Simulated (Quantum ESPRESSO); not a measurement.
# Angle-resolved view of the (110) face of CsCl-type AlRu (12-atom slab), part 3 of 4

Wanted: the bands by layer, the work function or ionisation potential, and valence spectra of the (110) face of CsCl-type AlRu (12-atom slab).

Quantum ESPRESSO 7.5; DFT, PBEsol, plane waves, ultrasoft GBRV pseudopotentials, scalar-relativistic.

So far, work function, upper face (eV): step 4 (planar potential and vacuum level) 4.80.

**5. Projected DOS and spectra**

projwfc.x splits the states by atom and shell, which the spectra need, since each shell has its own cross section.

projwfc.in reads:

```
&projwfc
  prefix = 'pes'
  outdir = './tmp'
  filpdos = 'pes'
  ngauss = 0
  degauss = 0.01102
  DeltaE = 0.05
  Emin = -24.73
  Emax = 17.27
/
```

Command:

```console
> OMP_NUM_THREADS=1 mpirun -n 4 projwfc.x -in projwfc.in > projwfc.out
```

Output:

```text
[banner, memory and clock lines left out]
Program PROJWFC v.7.5 starts

          URL

     ./tmp/pes.save/

     IMPORTANT: XC functional enforced from input :
     Exchange-correlation= PBESOL
                           (   1   4  10   8   0   0   0)
     Any further DFT definition will be discarded
     Please, verify this is what you really want

     negative rho (up, down):  4.375E-01 0.000E+00

     Gaussian broadening (read from input): ngauss,degauss=   0    0.011020

     Calling projwave ....
     one sub-group per band group will be used

     linear algebra parallelized on   4 procs

  Problem Sizes
  natomwfc =          102
  nx       =           51
  nbnd     =           68
  nkstot   =           42
  npwx     =         2474
  nkb      =          162

     Atomic states used for projection
     (read from pseudopotential files):

     state #   1: atom   1 (Al ), wfc  1 (l=0 m= 1)
     state #   2: atom   1 (Al ), wfc  2 (l=1 m= 1)
     state #   3: atom   1 (Al ), wfc  2 (l=1 m= 2)
     state #   4: atom   1 (Al ), wfc  2 (l=1 m= 3)
     state #   5: atom   2 (Ru ), wfc  1 (l=0 m= 1)
     state #   6: atom   2 (Ru ), wfc  2 (l=1 m= 1)
     state #   7: atom   2 (Ru ), wfc  2 (l=1 m= 2)
     state #   8: atom   2 (Ru ), wfc  2 (l=1 m= 3)
     state #   9: atom   2 (Ru ), wfc  3 (l=2 m= 1)
     state #  10: atom   2 (Ru ), wfc  3 (l=2 m= 2)
     state #  11: atom   2 (Ru ), wfc  3 (l=2 m= 3)
     state #  12: atom   2 (Ru ), wfc  3 (l=2 m= 4)
     state #  13: atom   2 (Ru ), wfc  3 (l=2 m= 5)
     state #  14: atom   2 (Ru ), wfc  4 (l=0 m= 1)
     state #  15: atom   2 (Ru ), wfc  5 (l=1 m= 1)
     state #  16: atom   2 (Ru ), wfc  5 (l=1 m= 2)
     state #  17: atom   2 (Ru ), wfc  5 (l=1 m= 3)
     state #  18: atom   3 (Al ), wfc  1 (l=0 m= 1)
     state #  19: atom   3 (Al ), wfc  2 (l=1 m= 1)
     state #  20: atom   3 (Al ), wfc  2 (l=1 m= 2)
     state #  21: atom   3 (Al ), wfc  2 (l=1 m= 3)
     state #  22: atom   4 (Ru ), wfc  1 (l=0 m= 1)
     state #  23: atom   4 (Ru ), wfc  2 (l=1 m= 1)
     state #  24: atom   4 (Ru ), wfc  2 (l=1 m= 2)
[...]
state #  35: atom   5 (Al ), wfc  1 (l=0 m= 1)
     state #  36: atom   5 (Al ), wfc  2 (l=1 m= 1)
     state #  37: atom   5 (Al ), wfc  2 (l=1 m= 2)
     state #  38: atom   5 (Al ), wfc  2 (l=1 m= 3)
[...]
state #  52: atom   7 (Al ), wfc  1 (l=0 m= 1)
     state #  53: atom   7 (Al ), wfc  2 (l=1 m= 1)
     state #  54: atom   7 (Al ), wfc  2 (l=1 m= 2)
     state #  55: atom   7 (Al ), wfc  2 (l=1 m= 3)
[...]
state #  69: atom   9 (Al ), wfc  1 (l=0 m= 1)
     state #  70: atom   9 (Al ), wfc  2 (l=1 m= 1)
     state #  71: atom   9 (Al ), wfc  2 (l=1 m= 2)
     state #  72: atom   9 (Al ), wfc  2 (l=1 m= 3)
[...]
state #  86: atom  11 (Al ), wfc  1 (l=0 m= 1)
     state #  87: atom  11 (Al ), wfc  2 (l=1 m= 1)
     state #  88: atom  11 (Al ), wfc  2 (l=1 m= 2)
     state #  89: atom  11 (Al ), wfc  2 (l=1 m= 3)
[...]
state #  95: atom  12 (Ru ), wfc  3 (l=2 m= 2)
     state #  96: atom  12 (Ru ), wfc  3 (l=2 m= 3)
     state #  97: atom  12 (Ru ), wfc  3 (l=2 m= 4)
     state #  98: atom  12 (Ru ), wfc  3 (l=2 m= 5)
     state #  99: atom  12 (Ru ), wfc  4 (l=0 m= 1)
     state # 100: atom  12 (Ru ), wfc  5 (l=1 m= 1)
     state # 101: atom  12 (Ru ), wfc  5 (l=1 m= 2)
     state # 102: atom  12 (Ru ), wfc  5 (l=1 m= 3)

 k =   0.0000000000  0.0000000000  0.0000000000
==== e(   1) =   -66.54288 eV ====
     psi = 0.444*[#  22]+0.444*[#  73]+0.025*[#  39]+0.025*[#  56]+0.007*[#   2]
          +0.007*[#  87]+0.005*[#  18]+0.005*[#  69]+0.005*[#  35]+0.005*[#  52]
          +0.004*[#  36]+0.004*[#  53]+0.003*[#   1]+0.003*[#  86]+0.002*[#  15]
          +0.002*[# 100]+0.002*[#   5]+0.002*[#  90]
    |psi|^2 = 1.000
==== e(   2) =   -66.54228 eV ====
     psi = 0.449*[#  22]+0.449*[#  73]+0.016*[#  36]+0.016*[#  53]+0.011*[#  39]
          +0.011*[#  56]+0.007*[#   2]+0.007*[#  87]+0.006*[#  49]+0.006*[#  66]
          +0.003*[#  18]+0.003*[#  69]+0.002*[#   1]+0.002*[#  86]+0.002*[#  15]
          +0.002*[# 100]+0.002*[#  31]+0.002*[#  82]+0.001*[#   5]+0.001*[#  90]

    |psi|^2 = 1.000
==== e(   3) =   -66.50383 eV ====
     psi = 0.434*[#  39]+0.434*[#  56]+0.025*[#  22]+0.025*[#  73]+0.012*[#  36]
          +0.012*[#  53]+0.011*[#  19]+0.011*[#  70]+0.005*[#  35]+0.005*[#  52]
          +0.004*[#  32]+0.004*[#  83]+0.004*[#  49]+0.004*[#  66]+0.001*[#  31]
          +0.001*[#  82]+0.001*[#  18]+0.001*[#  48]+0.001*[#  65]+0.001*[#  69]

    |psi|^2 = 1.000
==== e(   4) =   -66.48877 eV ====
     psi = 0.464*[#  39]+0.464*[#  56]+0.015*[#  22]+0.015*[#  73]+0.007*[#  19]
          +0.007*[#  70]+0.006*[#  36]+0.006*[#  53]+0.003*[#  48]+0.003*[#  65]
          +0.002*[#  32]+0.002*[#  83]+0.002*[#  49]+0.002*[#  66]
    |psi|^2 = 1.000
==== e(   5) =   -66.40006 eV ====
     psi = 0.475*[#   5]+0.475*[#  90]+0.011*[#  19]+0.011*[#  70]+0.004*[#   1]
          +0.004*[#  32]+0.004*[#  83]+0.004*[#  86]+0.002*[#  22]+0.002*[#  73]
          +0.001*[#  18]+0.001*[#  69]
    |psi|^2 = 1.000
==== e(   6) =   -66.40005 eV ====
     psi = 0.476*[#   5]+0.476*[#  90]+0.010*[#  19]+0.010*[#  70]+0.004*[#   1]
          +0.004*[#  86]+0.003*[#  32]+0.003*[#  83]+0.002*[#  22]+0.002*[#  73]
          +0.002*[#  18]+0.002*[#  69]
    |psi|^2 = 1.000
==== e(   7) =   -36.68148 eV ====
     psi = 0.272*[#  25]+0.272*[#  76]+0.201*[#  42]+0.201*[#  59]+0.010*[#   8]
          +0.010*[#  93]+0.008*[#  21]+0.008*[#  72]+0.007*[#  38]+0.007*[#  55]

    |psi|^2 = 1.000
==== e(   8) =   -36.67574 eV ====
     psi = 0.239*[#  40]+0.239*[#  57]+0.233*[#  23]+0.233*[#  74]+0.012*[#   6]
          +0.012*[#  91]+0.009*[#  36]+0.009*[#  53]+0.005*[#  19]+0.005*[#  70]
          +0.001*[#   2]+0.001*[#  87]
    |psi|^2 = 1.000
==== e(   9) =   -36.65887 eV ====
     psi = 0.404*[#  25]+0.404*[#  76]+0.064*[#  42]+0.064*[#  59]+0.018*[#   8]
          +0.018*[#  93]+0.011*[#  21]+0.011*[#  72]+0.002*[#  38]+0.002*[#  55]

    |psi|^2 = 1.000
==== e(  10) =   -36.65113 eV ====
     psi = 0.385*[#  23]+0.385*[#  74]+0.074*[#  40]+0.074*[#  57]+0.027*[#   6]
          +0.027*[#  91]+0.005*[#  19]+0.005*[#  70]+0.002*[#   2]+0.002*[#  87]
          +0.002*[#  36]+0.002*[#  53]+0.002*[#  35]+0.002*[#  52]
    |psi|^2 = 1.000
==== e(  11) =   -36.58563 eV ====
     psi = 0.243*[#  40]+0.243*[#  57]+0.208*[#  23]+0.208*[#  74]+0.039*[#   6]
          +0.039*[#  91]+0.003*[#  35]+0.003*[#  52]+0.002*[#   2]+0.002*[#  87]
          +0.002*[#  36]+0.002*[#  53]+0.001*[#  18]+0.001*[#  69]
    |psi|^2 = 1.000
==== e(  12) =   -36.58071 eV ====
[...]
+0.022*[#  57]+0.001*[#  19]+0.001*[#  70]
[...]
+0.010*[#  67]
[...]
+0.001*[#  17]+0.001*[# 102]
[...]
+0.001*[#  17]+0.001*[# 102]
[...]
+0.005*[#  75]+0.002*[#   3]+0.002*[#  88]
[...]
+0.005*[#  75]+0.002*[#   3]+0.002*[#  88]
[...]
+0.001*[#  91]
[...]
+0.002*[#  87]
[...]
+0.001*[#  22]+0.001*[#  73]
[...]
+0.004*[#  34]+0.004*[#  85]+0.003*[#  21]+0.003*[#  72]
[...]
+0.003*[#  69]+0.001*[#  32]+0.001*[#  83]
[...]
+0.001*[# 100]
[...]
+0.004*[#   1]+0.004*[#  86]+0.002*[#   9]+0.002*[#  94]
[...]
+0.014*[#  17]+0.014*[# 102]+0.013*[#   4]+0.013*[#  89]
[...]
+0.001*[#  52]
[...]
+0.001*[#  77]+0.002*[#  86]+0.002*[# 100]
[...]
+0.015*[#  89]+0.014*[#  17]+0.014*[# 102]
[...]
+0.007*[# 102]+0.003*[#  25]+0.003*[#  76]
[...]
+0.001*[#  17]+0.001*[# 102]
[...]
+0.001*[#  52]
[...]
+0.001*[#  23]+0.001*[#  74]
[...]
+0.039*[#  98]
[...]
+0.003*[#  50]+0.003*[#  67]+0.002*[#  16]+0.002*[# 101]
[...]
+0.001*[#  35]+0.001*[#  52]
[...]
+0.066*[#  64]
[...]
+0.001*[#  12]+0.001*[#  97]
[...]
+0.002*[#  84]+0.001*[#  16]+0.001*[# 101]
[...]
+0.091*[#  81]
[...]
+0.001*[#  83]
[...]
+0.003*[#  37]+0.003*[#  54]
[...]
+0.015*[#  81]
[...]
+0.040*[#  64]
[...]
+0.001*[#  84]
[...]
+0.002*[#  99]+0.001*[#   2]+0.001*[#  87]
[...]
+0.002*[#  93]+0.001*[#  38]+0.001*[#  55]
[...]
+0.001*[#  25]+0.001*[#  76]
[...]
+0.092*[#  98]
[...]
+0.133*[#  78]+0.003*[#   3]+0.003*[#  88]
[...]
+0.003*[#  68]+0.001*[#  11]+0.001*[#  96]
[...]
+0.001*[#  59]+0.001*[#  93]
[...]
+0.032*[#  96]+0.020*[#  34]+0.020*[#  85]
[...]
k =   0.0000000000  0.0707106562  0.0000000000
[...]
+0.002*[#  83]
[...]
+0.002*[#  22]+0.002*[#  73]+0.001*[#  18]+0.001*[#  69]
[...]
+0.002*[#  22]+0.002*[#  73]+0.001*[#  18]+0.001*[#  69]
[...]
+0.004*[#  57]
[...]
+0.001*[#  42]+0.001*[#  59]+0.001*[#  34]+0.001*[#  85]
[...]
+0.002*[#  22]+0.002*[#  73]+0.001*[#  26]+0.001*[#  77]
[...]
+0.001*[#  48]+0.001*[#  52]+0.001*[#  65]+0.001*[#  82]
[...]
+0.002*[#  26]+0.002*[#  35]+0.002*[#  52]+0.002*[#  77]
[...]
+0.001*[#  42]+0.001*[#  59]+0.001*[#  46]+0.001*[#  63]
[...]
+0.012*[#  37]+0.012*[#  54]+0.002*[#   3]+0.002*[#  88]
[...]
+0.002*[#  38]+0.002*[#  55]+0.001*[#  51]+0.001*[#  68]
[...]
k =   0.0000000000  0.1414213124  0.0000000000
[...]
+0.004*[#  81]+0.001*[#  16]+0.001*[# 101]
[...]
+0.001*[#  62]+0.001*[#  38]+0.001*[#  55]
[...]
+0.002*[#  87]+0.001*[#  32]+0.001*[#  83]
[...]
+0.001*[#  50]+0.001*[#  67]+0.002*[#  88]
[...]
+0.002*[#  52]+0.001*[#  39]+0.001*[#  56]
[...]
+0.004*[#  69]
[...]
+0.001*[#   4]+0.001*[#  89]+0.001*[#  21]
[...]
k =   0.0000000000  0.2121319686  0.0000000000
[...]
+0.002*[#  66]+0.002*[#  51]+0.002*[#  68]
[...]
+0.004*[#
[... cut ...]
]+0.003*[#  20]+0.003*[#  71]+0.001*[#  34]+0.001*[#  85]

[...]
+0.001*[#  15]+0.001*[# 100]
[...]
+0.002*[#  34]+0.002*[#  85]+0.001*[#  15]+0.001*[# 100]
[...]
+0.002*[#  17]+0.002*[# 102]+0.001*[#  32]+0.001*[#  83]
[...]
+0.002*[#  83]
[...]
+0.001*[#  41]+0.001*[#  58]
[...]
+0.002*[#   2]+0.002*[#  87]+0.001*[#   7]+0.001*[#  92]
[...]
+0.001*[#  92]
[...]
+0.001*[#  75]
[...]
+0.001*[#  19]+0.001*[#  70]
[...]
+0.001*[#  90]
[...]
+0.001*[#  57]
[...]
+0.002*[# 100]+0.001*[#  42]+0.001*[#  59]+0.001*[#  31]
[...]
+0.001*[#  50]+0.001*[#  67]
[...]
+0.001*[#  43]+0.001*[#  60]+0.001*[#  40]+0.001*[#  57]
[...]
+0.001*[#  74]
[...]
+0.001*[#  31]+0.001*[#  82]
[...]
==== e(  41) =     2.98385 eV ====
     psi = 0.128*[#  27]+0.128*[#  78]+0.121*[#  44]+0.121*[#  61]+0.090*[#  10]
[...]
+0.001*[#  75]
    |psi|^2 = 0.993
==== e(  42) =     3.10780 eV ====
     psi = 0.297*[#  45]+0.297*[#  62]+0.040*[#   9]+0.040*[#  94]+0.024*[#  43]
[...]
+0.002*[#  15]+0.002*[# 100]
    |psi|^2 = 0.993
==== e(  43) =     3.21954 eV ====
     psi = 0.206*[#  28]+0.206*[#  79]+0.152*[#  11]+0.152*[#  96]+0.020*[#  37]
[...]
+0.001*[#  39]+0.001*[#  56]
    |psi|^2 = 0.991
==== e(  44) =     3.46181 eV ====
     psi = 0.173*[#  45]+0.173*[#  62]+0.063*[#  11]+0.063*[#  96]+0.042*[#  12]
[...]
+0.002*[# 102]+0.001*[#  49]+0.001*[#  66]
    |psi|^2 = 0.992
==== e(  45) =     3.62733 eV ====
     psi = 0.153*[#  30]+0.153*[#  81]+0.109*[#  44]+0.109*[#  61]+0.080*[#  10]
[...]
+0.001*[#  36]+0.001*[#  53]
    |psi|^2 = 0.989
==== e(  46) =     3.70164 eV ====
     psi = 0.134*[#  27]+0.134*[#  78]+0.122*[#  10]+0.122*[#  95]+0.087*[#  13]
[...]
+0.002*[#  38]+0.002*[#  55]+0.001*[#  21]+0.001*[#  72]
    |psi|^2 = 0.989
==== e(  47) =     4.07175 eV ====
     psi = 0.282*[#  11]+0.282*[#  96]+0.030*[#  29]+0.030*[#  80]+0.030*[#  46]
[...]
+0.013*[#  83]+0.011*[#  31]+0.011*[#  82]+0.009*[#  51]+0.009*[#  68]
          +0.007*[#   3]+0.007*[#  88]+0.006*[#  26]+0.006*[#  77]+0.005*[#  20]
          +0.005*[#  71]+0.005*[#  49]+0.005*[#  66]+0.003*[#   9]+0.003*[#  94]
          +0.002*[#  15]+0.002*[# 100]+0.001*[#  12]+0.001*[#  97]
    |psi|^2 = 0.992
==== e(  48) =     4.22785 eV ====
     psi = 0.111*[#  13]+0.111*[#  98]+0.092*[#  10]+0.092*[#  95]+0.062*[#  33]
          +0.062*[#  84]+0.052*[#   4]+0.052*[#  89]+0.050*[#  16]+0.050*[# 101]
          +0.029*[#  21]+0.029*[#  72]+0.021*[#  36]+0.021*[#  53]+0.020*[#  30]
          +0.020*[#  81]+0.015*[#  44]+0.015*[#  61]+0.013*[#  50]+0.013*[#  67]
          +0.009*[#  27]+0.009*[#  78]+0.006*[#  38]+0.006*[#  55]+0.005*[#   1]
          +0.005*[#  86]+0.004*[#   2]+0.004*[#  87]+0.003*[#  24]+0.003*[#  75]
          +0.002*[#   7]+0.002*[#  92]+0.001*[#  47]+0.001*[#  64]
    |psi|^2 = 0.992
==== e(  49) =
```

Elapsed: 4.7 s, on 4 MPI ranks of Arm Neoverse V1, shared host.

Numbers from this step:

| Property | Result |
| --- | --- |
| zero of energy | Fermi level |
| share of occupied states in no projected shell | 0.0078 of the occupied states in the window |
| DOS at the Fermi level | 11.19 states/eV/cell |

The DOS has structure finer than the step of the table below, so its rows give means over 1 eV, whole bins alone (the curve runs from -11.4 to 3.03 eV). Peaks (eV: height): total -5.8: 6.93, -3.5: 13.8, -0.8: 19.8, 2.4: 7.2; Ru 4d -3.4: 9.37, -0.8: 16.7, 2.4: 4.61; Al 3p -3.8: 2.99, -1.7: 1.68, 2.5: 1.27; Ru 5p -5.7: 1.61, -1.7: 1.19, -0.8: 1.34, 0.1: 1.15; Al 3s -6.0: 1.91.

Table of DOS by E, zero at the Fermi level; means over each step; values in states/eV/cell:

```csv
E (eV),total,Ru 4d,Al 3p,Ru 5p,Al 3s,Ru 5s
-10,0.0411,1.9e-5,0.00246,0.00302,0.0157,0.0197
-9,0.686,0.00309,0.0981,0.124,0.206,0.253
-8,1.33,0.0305,0.275,0.369,0.312,0.342
-7,2.16,0.166,0.458,0.686,0.464,0.374
-6,5.46,1.67,0.684,1.37,1.42,0.299
-5,3.35,1.39,0.730,0.497,0.559,0.166
-4,7.52,3.98,2.08,0.715,0.180,0.523
-3,10.4,7.47,1.75,0.781,0.0894,0.233
-2,11.9,9.17,1.36,0.957,0.131,0.226
-1,16.8,14.0,1.21,1.09,0.0754,0.282
0,10.3,8.36,0.657,1.04,0.0323,0.146
1,3.74,2.14,0.513,0.855,0.0323,0.161
2,4.16,2.56,0.663,0.690,0.0614,0.155
```

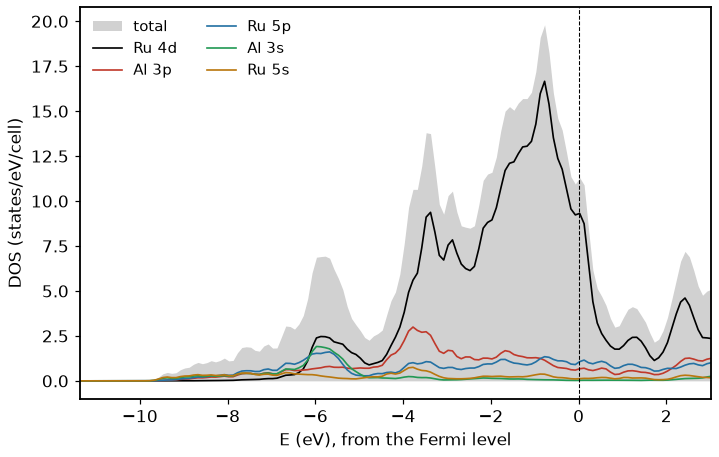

DOS, plotted against E.

This run's widths, added to any smearing of the DOS itself: Gaussian 0.15 eV, Lorentzian 0.05 eV plus 0.05 an eV of depth. Intensity against binding energy, zero at the Fermi level; values in % of the maximum within 13 eV:

```csv
binding energy (eV),21.2 eV,150 eV,1486.7 eV,2150 eV,5950 eV
-1,0.934,1.03,0.943,0.948,0.990
0,31.4,31.5,31.1,31.0,30.7
1,90.3,91.7,90.4,90.4,90.4
2,58.7,64.3,58.5,58.6,59.8
3,45.9,52.3,46.5,46.6,47.5
4,24.3,35.8,25.8,26.3,31.9
5,10.1,19.0,11.3,11.9,16.1
6,12.2,27.6,15.0,16.4,26.3
7,2.36,9.79,3.71,4.45,10.6
8,0.965,5.93,1.96,2.51,7.28
9,0.479,3.38,1.15,1.51,4.74
10,0.208,0.781,0.337,0.405,1.01
11,0.135,0.339,0.176,0.197,0.382
```

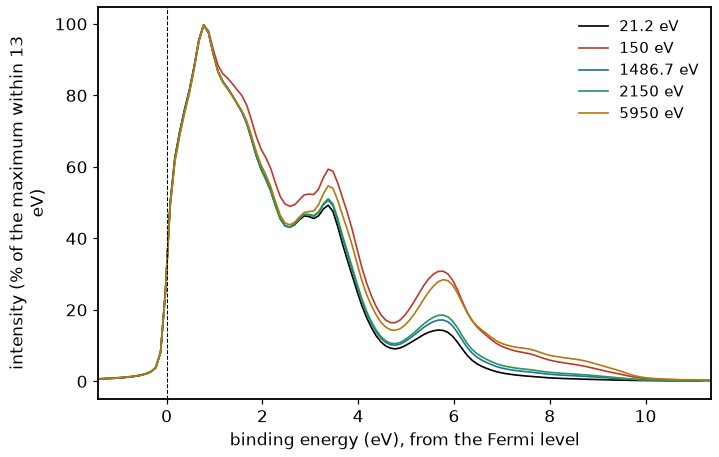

Intensity, plotted against binding energy.

Maxima picked by a test of local sharpness, so broad peaks and shoulders can be missing; peaks within 0.45 eV of a curve's cut are left out. Valence peaks, by row:

```csv
photon energy (eV),binding energy (eV),height (% of the maximum within 13 eV),main shell,its share (%)
21.2,5.699,14.37,Ru 4d,88.99
21.2,3.349,49.3,Ru 4d,98.63
21.2,2.899,46.39,Ru 4d,98.94
21.2,0.799,100,Ru 4d,99.34
150,5.749,30.9,Al 3s,46.04
150,3.399,59.63,Ru 4d,72.75
150,0.799,100,Ru 4d,90.92
1487,5.749,17.2,Ru 4d,74.21
1487,3.399,50.69,Ru 4d,96.17
1487,2.899,46.81,Ru 4d,97.65
1487,0.799,100,Ru 4d,98.5
2150,5.749,18.57,Ru 4d,68.41
2150,3.399,51.12,Ru 4d,94.92
2150,2.899,46.88,Ru 4d,96.95
2150,0.799,100,Ru 4d,97.91
5950,5.799,28.47,Ru 4d,41.86
5950,3.399,54.92,Ru 4d,83.82
5950,0.799,100,Ru 4d,92.72
```

The intensity has structure finer than the step of the table below, so its rows give means over 1 eV, whole bins alone (the curve runs from -11.4 to 1.43 eV). Peaks (eV: height): Al K-beta -3.6: 99.8; Al K-beta, E along x -3.6: 110; Al K-beta, E along y -3.7: 103, -1.5: 68.9; Al K-beta, E along z -3.6: 87.6; Al L2,3 -5.8: 99.6.

Shapes are the site's partial DOS without matrix elements, which overweights lines from ligand s bands. Table of intensity by emission energy less the core level's binding energy, zero at the Fermi level; means over each step; values in % of the unpolarised maximum:

```csv
emission energy less the core level's binding energy (eV),Al K-beta,"Al K-beta, E along x","Al K-beta, E along y","Al K-beta, E along z","Al L2,3",Ru L-beta2
-10,2.41,2.47,2.43,2.31,3.07,3.59
-9,6.57,6.75,6.71,6.25,12.7,5.03
-8,13.8,14.3,14.1,12.9,20.7,7.65
-7,22.3,23.2,22.8,21.0,33.1,12.8
-6,32.2,33.9,31.9,30.7,81.6,21.6
-5,42.0,45.9,43.2,36.8,40.7,32.5
-4,82.6,89.6,87.3,71.0,14.0,51.3
-3,80.2,86.8,76.0,77.7,7.52,73.0
-2,64.6,59.6,60.1,74.1,9.10,91.0
-1,55.2,46.8,56.1,62.7,5.56,96.7
0,21.1,20.6,19.1,23.0,1.49,65.2
```

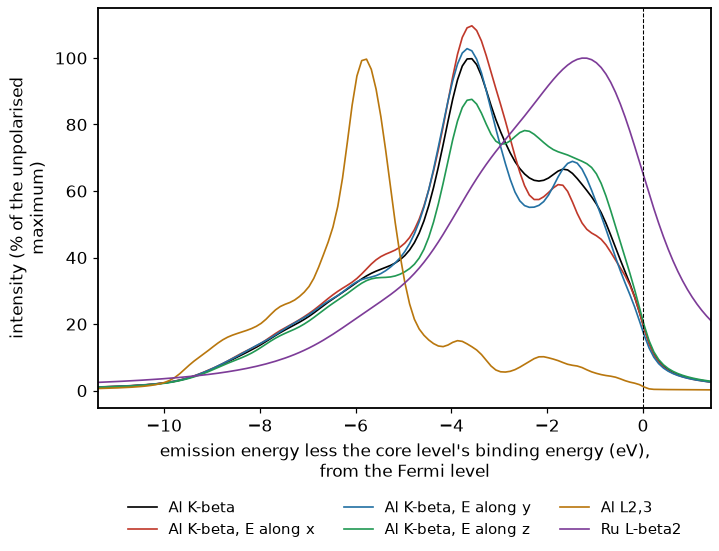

Intensity against emission energy less the core level's binding energy.

(Continued in part 4 of 4.)

[Logs are printed without paths, hosts, clocks, repeated set-up lines and the standing remarks that a program may print on its own settings, such as how far it seeks lower states.]

[Hosts, paths, dates, database ids (printed as entryN), source tags and the programs' standing remarks are cut or masked in the printed files.]

[Maps of the electrostatic potential energy from the unnamed code leave out the sawtooth potential of an applied field or a dipole correction, so their vacuum need not be flat; work functions include it.]
